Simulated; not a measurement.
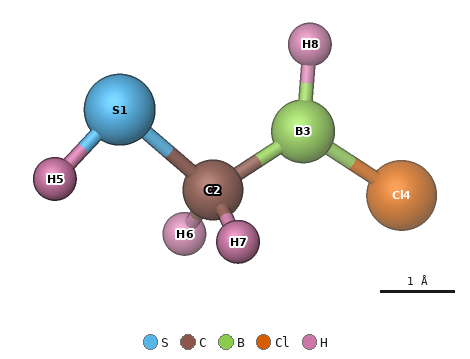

**Figure 1.** The structure (ball-and-stick view, seen at a tilt; atoms are numbered from 1 in the order of the input). Bond lengths as drawn: B–C 1.56 Å, B–Cl 1.75 Å, B–H 1.19 Å, C–H 1.10 Å, C–S 1.81 Å and H–S 1.34 Å.

## Single-point calculation, with input and output: CH₄BClS

System: CH₄BClS, SMILES SCBCl.
Method: RKS r2SCANh-D4/def2-TZVPP.

The geometry comes from this level: PBE0-D4/def2-TZVP.

Input
```yaml
crystal:
  periodic: [false, false, false]
  atoms:
    - {symbol: S, position_ang: [0.153113, 1.278833, -1.292031]}
    - {symbol: C, position_ang: [-0.375870, 0.072319, -0.052442]}
    - {symbol: B, position_ang: [0.841189, -0.669070, 0.577484]}
    - {symbol: Cl, position_ang: [0.545530, -1.878022, 1.801449]}
    - {symbol: H, position_ang: [-1.065997, 1.726730, -1.631954]}
    - {symbol: H, position_ang: [-1.044939, -0.675726, -0.492089]}
    - {symbol: H, position_ang: [-0.939008, 0.556795, 0.752910]}
    - {symbol: H, position_ang: [1.978080, -0.468858, 0.280775]}
basis:
  gaussian: {orbitals: def2-TZVPP}
hamiltonian: {xc: {name: r2SCANh}, dispersion: d4}
output: {orbitals: {seedname: orbitals}}
```

Launched with:
```bash
dft run in.yaml --threads 2 --pin off --events-out ev --progress --plain --max-ram 4352MiB
```

Output
```
Functional definition: r2SCANh
  name "r2SCANh"
  cite "Bursch, Neugebauer, Ehlert & Grimme, J. Chem. Phys. 156, 134105 (2022) doi:10.1063/5.0086040"
  cite "Furness, Kaplan, Ning, Perdew & Sun, J. Phys. Chem. Lett. 11, 8208 (2020) doi:10.1021/acs.jpclett.0c02405"
  cite "Furness, Kaplan, Ning, Perdew & Sun, J. Phys. Chem. Lett. 11, 9248 (2020) doi:10.1021/acs.jpclett.0c03077"
  parent r2scan
  parameter a = 0.1
  parameter k0 = 0.174
  parameter k1 = 0.065
  parameter a1 = 4.9479
  exchange = (1 - a)*r2scan_x(k0 = k0, k1 = k1, a1 = a1) + a*exact_x
  correlation = r2scan_c
1163 factors; their error is unknown
mean field evaluation 1: about -25130.3889 eV, gradient 4.8e1 eV
mean field evaluation 2: about -25124.7056 eV, gradient 6.5e1 eV
mean field evaluation 4: about -25135.9232 eV, gradient 2.2e0 eV
mean field evaluation 8: about -25135.9345 eV, gradient 4.0e-2 eV
mean field evaluation 16: about -25135.9333 eV, gradient 4.1e-5 eV
mean field -25135.93334459 eV, -923.7285126660 hartree, gradient 4.1e-5 eV, S^2 0.000000; 0 other end points of the search recorded, 0 dependent functions left out
reference -25135.93335460 eV, -923.7285130338 hartree; 24, 24 occupied and 178, 178 virtual orbitals, 1163 factors
Total energy: -25135.97651426 eV, -923.7300991222 hartree
```

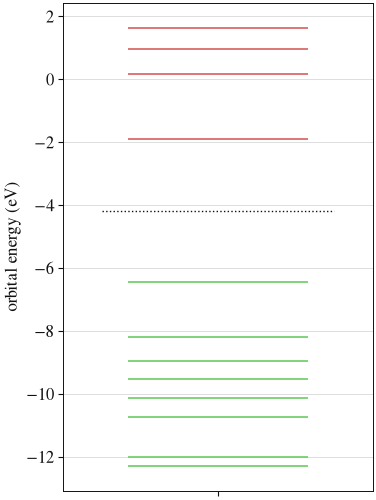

**Figure 2.** Orbital energies near the frontier; the dotted line parts filled from empty levels, and levels within 0.02 eV of each other stand side by side. Highest filled −6.45 eV, lowest empty −1.91 eV, 4.54 eV apart.

Key numbers

```tsv
quantity	value
outcome	converged
total energy	−25135.9765 eV
mean-field energy	−25135.9334 eV
dispersion energy	−0.0432 eV
SCF solution under orbital rotations	stable
HOMO	−6.45 eV
LUMO	−1.91 eV
hardware	2 threads of Intel Xeon @ 2.50GHz, 11 GiB of memory available, shared host
wall time	7 s (CPU time 13 s)
peak memory	0.45 GiB
```
